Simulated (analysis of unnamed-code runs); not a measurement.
# H_i in MgF₂: formation energy and charge states

An H interstitial, placed behind an F atom, on its antibonding side (H_i) in MgF₂ (P4₂/mnm), in a supercell of 72 atoms. The energies are PBEsol results of SIESTA. Formation energies are given with chemical potentials of the pure elements. Each straight piece belongs to one charge state, whose charge is the slope; dots mark the transition levels.

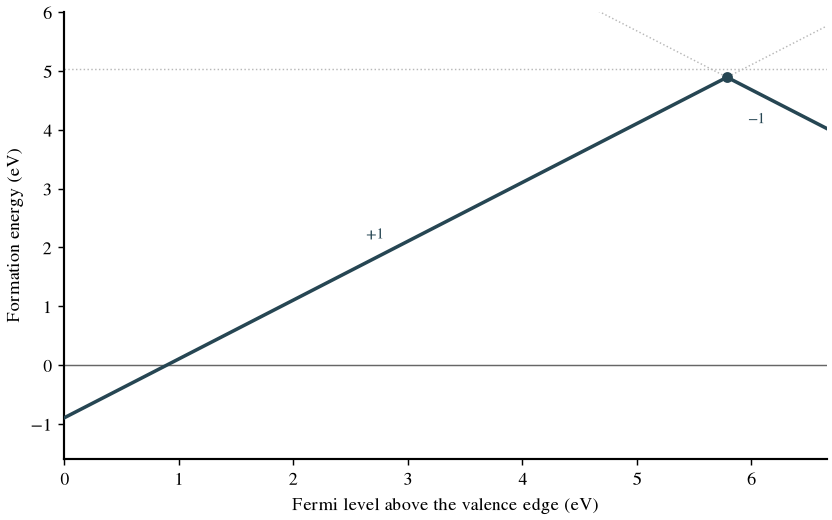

As the Fermi level rises through the gap, the lowest state goes +1 → −1. The transition level is ε(+1/−1) = 5.79 eV above the valence edge. 0 is never the lowest state: the defect goes from +1 straight to −1, which is called negative-U behaviour. The formation energy is negative below about 0.9 eV; the crystal would take up the defect until the Fermi level leaves that range.

Charge states from +1 to −1 were run. Only this site was run; in some charge states another one may be lower. Charged states carry corrections for the periodic images and the potential's zero, of up to 0.50 eV. The gap of 6.66 eV is that of PBEsol, which is as a rule too small; with a hybrid functional levels can move by an eV or more too. The chemical potential of H is that of the pure element; where a compound with the host's elements holds it more firmly, the true limit is lower, which raises all these energies alike and leaves the levels alone.

Values given without a source come from calculations.

Measured cost of this study's runs, whether or not they are used above (SIESTA, basis DZP), all on 1 thread of Arm Neoverse V1, shared host:

| run | level | formula | atoms | charge | runs | wall time |
| --- | --- | --- | --- | --- | --- | --- |
| SCF | PBEsol | MgF2 | 6 | 0 | 2 | 27 s each |
| SCF | PBEsol | MgF2 | 72 | 0 | 2 | 1.8 to 3 min each |
| relaxation | PBEsol | Mg24HF48 | 73 | +1 | 1 | 25 min |
| relaxation | PBEsol | Mg24HF48 | 73 | -1 | 1 | 78 min |
| relaxation | PBEsol, spin-polarised | Mg24HF48 | 73 | 0 | 1 | 2.4 h |
| SCF | PBEsol | Mg24HF48 | 73 | +1 | 1 | 3.4 min |
| SCF | PBEsol | Mg24HF48 | 73 | -1 | 1 | 3.9 min |
| SCF | PBEsol, spin-polarised | Mg24HF48 | 73 | 0 | 1 | 7.6 min |
